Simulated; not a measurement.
# GeH₃ (doublet): PBE, r2SCAN, PBE0, B3LYP, wB97M-V over vertical spin and charge gaps and displaced geometries, cc-pVTZ

How well do these functionals follow the top wave-function level for GeH₃ (doublet) over vertical spin and charge gaps and displaced geometries?

Method: cc-pVTZ, all electrons in the functionals; program: unnamed code, Gaussian basis.

The runs, in order: PBE, r2SCAN, PBE0, B3LYP, wB97M-V, at charge 0, doublet; charge 0, quartet; charge 1, singlet; charge 1, triplet; displaced geometry v1; displaced geometry v2.

26 further runs of the same task are left out: 1 for a mislabelled method, 2 for a known fault of the program, 6 that didn't finish, 17 set aside as unsound or not needed.

### Step 1. The geometry

The geometry is a PBE0/def2-TZVP stationary point (not a proven minimum). No spin-orbit coupling is included. The filled d shell of Ge may be among the frozen orbitals whatever the setting's name suggests; the logs give the count.

4 atoms, charge 0, spin multiplicity 2.

Atoms are counted from 1 here; the program's logs count them from 0.

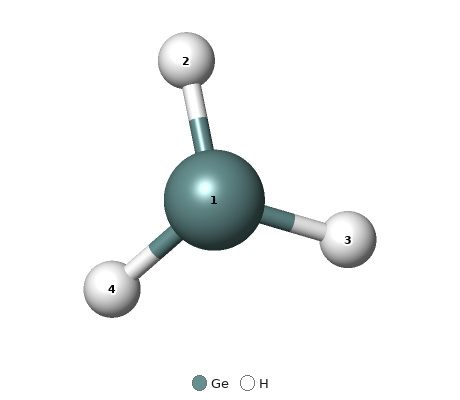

The structure; germanium teal, hydrogen white; atoms are numbered from 1 in the order of the file.

No dispersion term is added; wB97M-V holds VV10 nonlocal correlation. B3LYP takes the VWN-RPA correlation.

The geometry shown and the zero of energy belong to the point charge 0, doublet. The yardstick, UCCSDT(Q), and other wave-function levels (R restricted, U unrestricted, valence and pair active spaces) come from earlier runs.

### Step 2. PBE, charge 0, doublet

in.yaml

```yaml
crystal:
  periodic: [false, false, false]
  atoms:
    - {symbol: Ge, position_ang: [0.000034, -0.000003, -0.018730]}
    - {symbol: H, position_ang: [1.465006, 0.016889, 0.452573]}
    - {symbol: H, position_ang: [-0.748285, 1.261093, 0.448403]}
    - {symbol: H, position_ang: [-0.719150, -1.277779, 0.448837]}
basis:
  gaussian: {orbitals: cc-pVTZ}
magnetization: {spin_polarized: true, initial_magnetization: 1}
hamiltonian: {xc: {name: PBE}}
output: {orbitals: {seedname: orbitals}}
```

Run with:

```bash
dft run in.yaml --threads 1 --pin off --events-out ev --progress --plain --max-ram 2393MiB
```

Log:

```text
Functional definition: PBE
  name "PBE"
  cite "Perdew, Burke & Ernzerhof, Phys. Rev. Lett. 77, 3865 (1996) doi:10.1103/PhysRevLett.77.3865"
  parent pbe
  parameter kappa = 0.804
  parameter beta = 0.06672455060314922
  exchange = pbe_x(kappa = kappa, mu = beta*pi^2/3)
  correlation = pbe_c(beta = beta)
537 factors; their error is unknown
mean field evaluation 1: about -56556.9295 eV, gradient 1.4e1 eV
mean field evaluation 2: about -56557.3933 eV, gradient 1.2e1 eV
mean field evaluation 4: about -56557.7632 eV, gradient 2.4e-1 eV
mean field evaluation 8: about -56557.7601 eV, gradient 8.2e-3 eV
mean field -56557.76011123 eV, -2078.4593478611 hartree, gradient 7.5e-6 eV, S^2 0.751816; 0 other end points of the search recorded, 0 dependent functions left out
reference -56557.76014544 eV, -2078.4593491180 hartree; 18, 17 occupied and 67, 68 virtual orbitals, 537 factors
Total energy: -56557.76014544 eV, -2078.4593491180 hartree
```

Wall time 1.1 s (1 thread of Intel Xeon Platinum 8488C, shared host).

From the report: ⟨S²⟩ of the determinant 0.752 (pure doublet: 0.75).

### Step 3. PBE, charge 0, quartet

in.yaml, as its differences from that of step 2:

```diff
@@ -9,3 +9,3 @@
   gaussian: {orbitals: cc-pVTZ}
-magnetization: {spin_polarized: true, initial_magnetization: 1}
+magnetization: {spin_polarized: true, initial_magnetization: 3}
 hamiltonian: {xc: {name: PBE}}
```

The command is unchanged.

Log (excerpt; [...] marks lines left out):

```text
Functional definition: PBE
  name "PBE"
  cite "Perdew, Burke & Ernzerhof, Phys. Rev. Lett. 77, 3865 (1996) doi:10.1103/PhysRevLett.77.3865"
  parent pbe
[...]
537 factors; their error is unknown
[...]
mean field -56549.95406609 eV, -2078.1724809934 hartree, gradient 5.3e-6 eV, S^2 3.752832; 13 other end points of the search recorded, 0 dependent functions left out
reference -56549.95410341 eV, -2078.1724823649 hartree; 19, 16 occupied and 66, 69 virtual orbitals, 537 factors
Total energy: -56549.95410341 eV, -2078.1724823649 hartree
```

It took 9.5 s on 1 thread of Intel Xeon Platinum 8488C, shared host.

From the report: ⟨S²⟩ of the determinant 3.753 (pure quartet: 3.75).

From charge 0, doublet: +7.806 eV.

### Step 4. PBE, charge 1, singlet

in.yaml, as its differences from that of step 3:

```diff
@@ -9,3 +9,3 @@
   gaussian: {orbitals: cc-pVTZ}
-magnetization: {spin_polarized: true, initial_magnetization: 3}
+total_charge: 1
 hamiltonian: {xc: {name: PBE}}
```

The command is unchanged.

Log (excerpt; [...] marks lines left out):

```text
Functional definition: PBE
  name "PBE"
  cite "Perdew, Burke & Ernzerhof, Phys. Rev. Lett. 77, 3865 (1996) doi:10.1103/PhysRevLett.77.3865"
  parent pbe
[...]
537 factors; their error is unknown
[...]
mean field -56549.04882176 eV, -2078.1392138776 hartree, gradient 9.5e-6 eV, S^2 0.000000; 0 other end points of the search recorded, 0 dependent functions left out
reference -56549.04885726 eV, -2078.1392151823 hartree; 17, 17 occupied and 68, 68 virtual orbitals, 537 factors
Total energy: -56549.04885726 eV, -2078.1392151823 hartree
```

Run time: 0.6 s. Hardware: 1 thread of Intel Xeon Platinum 8488C, shared host.

From charge 0, doublet: +8.711 eV.

### Step 5. PBE, charge 1, triplet

in.yaml, as its differences from that of step 4:

```diff
@@ -10,2 +10,3 @@
 total_charge: 1
+magnetization: {spin_polarized: true, initial_magnetization: 2}
 hamiltonian: {xc: {name: PBE}}
```

Same command.

Log (excerpt; [...] marks lines left out):

```text
Functional definition: PBE
  name "PBE"
  cite "Perdew, Burke & Ernzerhof, Phys. Rev. Lett. 77, 3865 (1996) doi:10.1103/PhysRevLett.77.3865"
  parent pbe
[...]
537 factors; their error is unknown
[...]
mean field -56545.68448581 eV, -2078.0155768121 hartree, gradient 1.5e-5 eV, S^2 2.003587; 6 other end points of the search recorded, 0 dependent functions left out
reference -56545.68452359 eV, -2078.0155782004 hartree; 18, 16 occupied and 67, 69 virtual orbitals, 537 factors
Total energy: -56545.68452359 eV, -2078.0155782004 hartree
```

Run time: 4.3 s. Hardware: 1 thread of Intel Xeon Platinum 8488C, shared host.

From the report: ⟨S²⟩ of the determinant 2.004 (pure triplet: 2.00).

From charge 0, doublet: +12.076 eV.

### Step 6. PBE, displaced geometry v1

in.yaml

```yaml
crystal:
  periodic: [false, false, false]
  atoms:
    - {symbol: Ge, position_ang: [0.000158, -0.000101, -0.017546]}
    - {symbol: H, position_ang: [1.464297, 0.000648, 0.442604]}
    - {symbol: H, position_ang: [-0.701030, 1.304162, 0.395821]}
    - {symbol: H, position_ang: [-0.774672, -1.297524, 0.426057]}
basis:
  gaussian: {orbitals: cc-pVTZ}
magnetization: {spin_polarized: true, initial_magnetization: 1}
hamiltonian: {xc: {name: PBE}}
output: {orbitals: {seedname: orbitals}}
```

Same command.

Log (excerpt; [...] marks lines left out):

```text
Functional definition: PBE
  name "PBE"
  cite "Perdew, Burke & Ernzerhof, Phys. Rev. Lett. 77, 3865 (1996) doi:10.1103/PhysRevLett.77.3865"
  parent pbe
[...]
537 factors; their error is unknown
[...]
mean field -56557.74969104 eV, -2078.4589649259 hartree, gradient 1.5e-5 eV, S^2 0.751875; 0 other end points of the search recorded, 0 dependent functions left out
reference -56557.74972558 eV, -2078.4589661956 hartree; 18, 17 occupied and 67, 68 virtual orbitals, 537 factors
Total energy: -56557.74972558 eV, -2078.4589661956 hartree
```

It took 1.1 s on 1 thread of Intel Xeon Platinum 8488C, shared host.

From the report: ⟨S²⟩ of the determinant 0.752 (pure doublet: 0.75).

From charge 0, doublet: +0.010 eV.

### Step 7. PBE, displaced geometry v2

in.yaml

```yaml
crystal:
  periodic: [false, false, false]
  atoms:
    - {symbol: Ge, position_ang: [0.003474, 0.001263, -0.019218]}
    - {symbol: H, position_ang: [1.303572, 0.026528, 0.463679]}
    - {symbol: H, position_ang: [-0.833098, 1.238309, 0.451329]}
    - {symbol: H, position_ang: [-0.720855, -1.355833, 0.469977]}
basis:
  gaussian: {orbitals: cc-pVTZ}
magnetization: {spin_polarized: true, initial_magnetization: 1}
hamiltonian: {xc: {name: PBE}}
output: {orbitals: {seedname: orbitals}}
```

The command is unchanged.

Log (excerpt; [...] marks lines left out):

```text
Functional definition: PBE
  name "PBE"
  cite "Perdew, Burke & Ernzerhof, Phys. Rev. Lett. 77, 3865 (1996) doi:10.1103/PhysRevLett.77.3865"
  parent pbe
[...]
537 factors; their error is unknown
[...]
mean field -56557.46611767 eV, -2078.4485437970 hartree, gradient 3.5e-5 eV, S^2 0.751817; 0 other end points of the search recorded, 0 dependent functions left out
reference -56557.46615222 eV, -2078.4485450666 hartree; 18, 17 occupied and 67, 68 virtual orbitals, 537 factors
Total energy: -56557.46615222 eV, -2078.4485450666 hartree
```

Wall time 1.4 s (1 thread of Intel Xeon Platinum 8488C, shared host).

From the report: ⟨S²⟩ of the determinant 0.752 (pure doublet: 0.75).

From charge 0, doublet: +0.294 eV.

### Step 8. r2SCAN, charge 0, doublet

in.yaml

```yaml
crystal:
  periodic: [false, false, false]
  atoms:
    - {symbol: Ge, position_ang: [0.000034, -0.000003, -0.018730]}
    - {symbol: H, position_ang: [1.465006, 0.016889, 0.452573]}
    - {symbol: H, position_ang: [-0.748285, 1.261093, 0.448403]}
    - {symbol: H, position_ang: [-0.719150, -1.277779, 0.448837]}
basis:
  gaussian: {orbitals: cc-pVTZ}
magnetization: {spin_polarized: true, initial_magnetization: 1}
hamiltonian: {xc: {name: r2SCAN}}
```

Launched as before.

Log (excerpt; [...] marks lines left out):

```text
Functional definition: r2SCAN
  name "r2SCAN"
  cite "Furness, Kaplan, Ning, Perdew & Sun, J. Phys. Chem. Lett. 11, 8208 (2020) doi:10.1021/acs.jpclett.0c02405"
  cite "Furness, Kaplan, Ning, Perdew & Sun, J. Phys. Chem. Lett. 11, 9248 (2020) doi:10.1021/acs.jpclett.0c03077"
  parent r2scan
[...]
537 factors; their error is unknown
[...]
mean field -56566.33011521 eV, -2078.7742896983 hartree, gradient 1.5e-5 eV, S^2 0.753712; 0 other end points of the search recorded, 0 dependent functions left out
reference -56566.33012821 eV, -2078.7742901762 hartree; 18, 17 occupied and 67, 68 virtual orbitals, 537 factors
Total energy: -56566.33012821 eV, -2078.7742901762 hartree
```

Run time: 2.3 s. Hardware: 1 thread of Intel Xeon Platinum 8488C, shared host.

From the report: ⟨S²⟩ of the determinant 0.754 (pure doublet: 0.75).

### Step 9. r2SCAN, charge 0, quartet

in.yaml, as its differences from that of step 8:

```diff
@@ -9,3 +9,3 @@
   gaussian: {orbitals: cc-pVTZ}
-magnetization: {spin_polarized: true, initial_magnetization: 1}
+magnetization: {spin_polarized: true, initial_magnetization: 3}
 hamiltonian: {xc: {name: r2SCAN}}
```

Same command.

Log (excerpt; [...] marks lines left out):

```text
Functional definition: r2SCAN
  name "r2SCAN"
  cite "Furness, Kaplan, Ning, Perdew & Sun, J. Phys. Chem. Lett. 11, 8208 (2020) doi:10.1021/acs.jpclett.0c02405"
  cite "Furness, Kaplan, Ning, Perdew & Sun, J. Phys. Chem. Lett. 11, 9248 (2020) doi:10.1021/acs.jpclett.0c03077"
  parent r2scan
[...]
537 factors; their error is unknown
[...]
mean field -56558.37879128 eV, -2078.4820839335 hartree, gradient 1.1e-5 eV, S^2 3.755825; 14 other end points of the search recorded, 0 dependent functions left out
reference -56558.37880500 eV, -2078.4820844376 hartree; 19, 16 occupied and 66, 69 virtual orbitals, 537 factors
Total energy: -56558.37880500 eV, -2078.4820844376 hartree
```

Run time: 23 s. Hardware: 1 thread of Intel Xeon Platinum 8488C, shared host.

From the report: ⟨S²⟩ of the determinant 3.756 (pure quartet: 3.75).

From charge 0, doublet: +7.951 eV.

### Step 10. r2SCAN, charge 1, singlet

in.yaml, as its differences from that of step 9:

```diff
@@ -9,3 +9,4 @@
   gaussian: {orbitals: cc-pVTZ}
-magnetization: {spin_polarized: true, initial_magnetization: 3}
+total_charge: 1
 hamiltonian: {xc: {name: r2SCAN}}
+output: {forces: true}
```

Same command.

Log (excerpt; [...] marks lines left out):

```text
Functional definition: r2SCAN
  name "r2SCAN"
  cite "Furness, Kaplan, Ning, Perdew & Sun, J. Phys. Chem. Lett. 11, 8208 (2020) doi:10.1021/acs.jpclett.0c02405"
  cite "Furness, Kaplan, Ning, Perdew & Sun, J. Phys. Chem. Lett. 11, 9248 (2020) doi:10.1021/acs.jpclett.0c03077"
  parent r2scan
[...]
537 factors; their error is unknown
[...]
Total energy: -56557.41857957 eV, -2078.4467968041 hartree
Atom 0 at     0.000034    -0.000003    -0.018730 Å, force    -0.005786     0.000480     3.195669 eV/Å
Atom 1 at     1.465006     0.016889     0.452573 Å, force     0.168085     0.001747    -1.064917 eV/Å
Atom 2 at    -0.748285     1.261093     0.448403 Å, force    -0.082801     0.142778    -1.065401 eV/Å
Atom 3 at    -0.719150    -1.277779     0.448837 Å, force    -0.079498    -0.145005    -1.065352 eV/Å
Dipole moment:     0.000227    -0.000019    -0.127210 e Å
```

It took 1.4 s on 1 thread of Intel Xeon Platinum 8488C, shared host.

From charge 0, doublet: +8.912 eV.

### Step 11. r2SCAN, charge 1, triplet

in.yaml, as its differences from that of step 10:

```diff
@@ -10,3 +10,3 @@
 total_charge: 1
+magnetization: {spin_polarized: true, initial_magnetization: 2}
 hamiltonian: {xc: {name: r2SCAN}}
-output: {forces: true}
```

Same command.

Log (excerpt; [...] marks lines left out):

```text
Functional definition: r2SCAN
  name "r2SCAN"
  cite "Furness, Kaplan, Ning, Perdew & Sun, J. Phys. Chem. Lett. 11, 8208 (2020) doi:10.1021/acs.jpclett.0c02405"
  cite "Furness, Kaplan, Ning, Perdew & Sun, J. Phys. Chem. Lett. 11, 9248 (2020) doi:10.1021/acs.jpclett.0c03077"
  parent r2scan
[...]
537 factors; their error is unknown
[...]
mean field -56554.15055055 eV, -2078.3266989527 hartree, gradient 3.3e-6 eV, S^2 2.007880; 6 other end points of the search recorded, 0 dependent functions left out
reference -56554.15056438 eV, -2078.3266994610 hartree; 18, 16 occupied and 67, 69 virtual orbitals, 537 factors
Total energy: -56554.15056438 eV, -2078.3266994610 hartree
```

Run time: 12 s. Hardware: 1 thread of Intel Xeon Platinum 8488C, shared host.

From the report: ⟨S²⟩ of the determinant 2.008 (pure triplet: 2.00).

From charge 0, doublet: +12.180 eV.

### Step 12. r2SCAN, displaced geometry v1

in.yaml

```yaml
crystal:
  periodic: [false, false, false]
  atoms:
    - {symbol: Ge, position_ang: [0.000158, -0.000101, -0.017546]}
    - {symbol: H, position_ang: [1.464297, 0.000648, 0.442604]}
    - {symbol: H, position_ang: [-0.701030, 1.304162, 0.395821]}
    - {symbol: H, position_ang: [-0.774672, -1.297524, 0.426057]}
basis:
  gaussian: {orbitals: cc-pVTZ}
magnetization: {spin_polarized: true, initial_magnetization: 1}
hamiltonian: {xc: {name: r2SCAN}}
```

Same command.

Log (excerpt; [...] marks lines left out):

```text
Functional definition: r2SCAN
  name "r2SCAN"
  cite "Furness, Kaplan, Ning, Perdew & Sun, J. Phys. Chem. Lett. 11, 8208 (2020) doi:10.1021/acs.jpclett.0c02405"
  cite "Furness, Kaplan, Ning, Perdew & Sun, J. Phys. Chem. Lett. 11, 9248 (2020) doi:10.1021/acs.jpclett.0c03077"
  parent r2scan
[...]
537 factors; their error is unknown
[...]
mean field -56566.31190158 eV, -2078.7736203596 hartree, gradient 2.2e-5 eV, S^2 0.753891; 0 other end points of the search recorded, 0 dependent functions left out
reference -56566.31191455 eV, -2078.7736208364 hartree; 18, 17 occupied and 67, 68 virtual orbitals, 537 factors
Total energy: -56566.31191455 eV, -2078.7736208364 hartree
```

Run time: 2.2 s. Hardware: 1 thread of Intel Xeon Platinum 8488C, shared host.

From the report: ⟨S²⟩ of the determinant 0.754 (pure doublet: 0.75).

From charge 0, doublet: +0.018 eV.

### Step 13. r2SCAN, displaced geometry v2

in.yaml

```yaml
crystal:
  periodic: [false, false, false]
  atoms:
    - {symbol: Ge, position_ang: [0.003474, 0.001263, -0.019218]}
    - {symbol: H, position_ang: [1.303572, 0.026528, 0.463679]}
    - {symbol: H, position_ang: [-0.833098, 1.238309, 0.451329]}
    - {symbol: H, position_ang: [-0.720855, -1.355833, 0.469977]}
basis:
  gaussian: {orbitals: cc-pVTZ}
magnetization: {spin_polarized: true, initial_magnetization: 1}
hamiltonian: {xc: {name: r2SCAN}}
output: {forces: true}
```

Launched as before.

Log:

```text
Functional definition: r2SCAN
  name "r2SCAN"
  cite "Furness, Kaplan, Ning, Perdew & Sun, J. Phys. Chem. Lett. 11, 8208 (2020) doi:10.1021/acs.jpclett.0c02405"
  cite "Furness, Kaplan, Ning, Perdew & Sun, J. Phys. Chem. Lett. 11, 9248 (2020) doi:10.1021/acs.jpclett.0c03077"
  parent r2scan
  parameter k0 = 0.174
  parameter k1 = 0.065
  parameter a1 = 4.9479
  exchange = r2scan_x(k0 = k0, k1 = k1, a1 = a1)
  correlation = r2scan_c
537 factors; their error is unknown
mean field evaluation 1: about -56565.5000 eV, gradient 1.1e1 eV
mean field evaluation 2: about -56565.8878 eV, gradient 7.7e0 eV
mean field evaluation 4: about -56566.0485 eV, gradient 2.9e-1 eV
mean field evaluation 8: about -56566.0486 eV, gradient 1.0e-2 eV
mean field -56566.04859439 eV, -2078.7639439991 hartree, gradient 3.2e-5 eV, S^2 0.753675; 0 other end points of the search recorded, 0 dependent functions left out
the calculation of the forces begins
reference -56566.04860748 eV, -2078.7639444801 hartree; 18, 17 occupied and 67, 68 virtual orbitals, 537 factors
Total energy: -56566.04860748 eV, -2078.7639444801 hartree
Atom 0 at     0.003474     0.001263    -0.019218 Å, force    -3.949747    -0.686052    -0.521761 eV/Å
Atom 1 at     1.303572     0.026528     0.463679 Å, force     3.209684     0.134690     1.117917 eV/Å
Atom 2 at    -0.833098     1.238309     0.451329 Å, force     0.286338    -0.390366    -0.190907 eV/Å
Atom 3 at    -0.720855    -1.355833     0.469977 Å, force     0.453725     0.941728    -0.405249 eV/Å
Dipole moment:     0.064106     0.024996    -0.004576 e Å
```

It took 3.4 s on 1 thread of Intel Xeon Platinum 8488C, shared host.

From the report: ⟨S²⟩ of the determinant 0.754 (pure doublet: 0.75).

From charge 0, doublet: +0.282 eV.

### Step 14. PBE0, charge 0, doublet

in.yaml

```yaml
crystal:
  periodic: [false, false, false]
  atoms:
    - {symbol: Ge, position_ang: [0.000034, -0.000003, -0.018730]}
    - {symbol: H, position_ang: [1.465006, 0.016889, 0.452573]}
    - {symbol: H, position_ang: [-0.748285, 1.261093, 0.448403]}
    - {symbol: H, position_ang: [-0.719150, -1.277779, 0.448837]}
basis:
  gaussian: {orbitals: cc-pVTZ}
magnetization: {spin_polarized: true, initial_magnetization: 1}
hamiltonian: {xc: {name: PBE0}}
output: {orbitals: {seedname: orbitals}}
```

Same command.

Log (excerpt; [...] marks lines left out):

```text
Functional definition: PBE0
  name "PBE0"
  cite "Adamo & Barone, J. Chem. Phys. 110, 6158 (1999) doi:10.1063/1.478522"
  cite "Perdew, Burke & Ernzerhof, Phys. Rev. Lett. 77, 3865 (1996) doi:10.1103/PhysRevLett.77.3865"
  parent pbe
[...]
594 factors; their error is unknown
[...]
mean field -56559.38175625 eV, -2078.5189422163 hartree, gradient 4.8e-6 eV, S^2 0.752256; 0 other end points of the search recorded, 0 dependent functions left out
reference -56559.38178198 eV, -2078.5189431619 hartree; 18, 17 occupied and 67, 68 virtual orbitals, 594 factors
Total energy: -56559.38178198 eV, -2078.5189431619 hartree
```

Run time: 1.3 s. Hardware: 1 thread of Intel Xeon Platinum 8488C, shared host.

From the report: ⟨S²⟩ of the determinant 0.752 (pure doublet: 0.75).

### Step 15. PBE0, charge 0, quartet

in.yaml, as its differences from that of step 14:

```diff
@@ -9,3 +9,3 @@
   gaussian: {orbitals: cc-pVTZ}
-magnetization: {spin_polarized: true, initial_magnetization: 1}
+magnetization: {spin_polarized: true, initial_magnetization: 3}
 hamiltonian: {xc: {name: PBE0}}
```

Launched as before.

Log (excerpt; [...] marks lines left out):

```text
Functional definition: PBE0
  name "PBE0"
  cite "Adamo & Barone, J. Chem. Phys. 110, 6158 (1999) doi:10.1063/1.478522"
  cite "Perdew, Burke & Ernzerhof, Phys. Rev. Lett. 77, 3865 (1996) doi:10.1103/PhysRevLett.77.3865"
  parent pbe
[...]
594 factors; their error is unknown
[...]
mean field -56551.35817410 eV, -2078.2240810109 hartree, gradient 8.7e-6 eV, S^2 3.754094; 8 other end points of the search recorded, 0 dependent functions left out
reference -56551.35820207 eV, -2078.2240820388 hartree; 19, 16 occupied and 66, 69 virtual orbitals, 594 factors
Total energy: -56551.35820207 eV, -2078.2240820388 hartree
```

Wall time 6 s (1 thread of Intel Xeon Platinum 8488C, shared host).

From the report: ⟨S²⟩ of the determinant 3.754 (pure quartet: 3.75).

From charge 0, doublet: +8.024 eV.

### Step 16. PBE0, charge 1, singlet

in.yaml, as its differences from that of step 15:

```diff
@@ -9,4 +9,4 @@
   gaussian: {orbitals: cc-pVTZ}
-magnetization: {spin_polarized: true, initial_magnetization: 3}
+total_charge: 1
 hamiltonian: {xc: {name: PBE0}}
-output: {orbitals: {seedname: orbitals}}
+output: {forces: true, orbitals: {seedname: orbitals}}
```

Launched as before.

Log (excerpt; [...] marks lines left out):

```text
Functional definition: PBE0
  name "PBE0"
  cite "Adamo & Barone, J. Chem. Phys. 110, 6158 (1999) doi:10.1063/1.478522"
  cite "Perdew, Burke & Ernzerhof, Phys. Rev. Lett. 77, 3865 (1996) doi:10.1103/PhysRevLett.77.3865"
  parent pbe
[...]
594 factors; their error is unknown
[...]
mean field -56550.61273693 eV, -2078.1966867002 hartree, gradient 7.4e-6 eV, S^2 0.000000; 0 other end points of the search recorded, 0 dependent functions left out
[...]
Total energy: -56550.61276350 eV, -2078.1966876765 hartree
Atom 0 at     0.000034    -0.000003    -0.018730 Å, force    -0.005695     0.000472     3.141777 eV/Å
Atom 1 at     1.465006     0.016889     0.452573 Å, force     0.227475     0.002431    -1.046845 eV/Å
Atom 2 at    -0.748285     1.261093     0.448403 Å, force    -0.113132     0.193902    -1.047499 eV/Å
Atom 3 at    -0.719150    -1.277779     0.448837 Å, force    -0.108648    -0.196806    -1.047432 eV/Å
Dipole moment:     0.000241    -0.000020    -0.134033 e Å
```

Wall time 0.96 s (1 thread of Intel Xeon Platinum 8488C, shared host).

From charge 0, doublet: +8.769 eV.

(Part 1 of 3 ends here.)
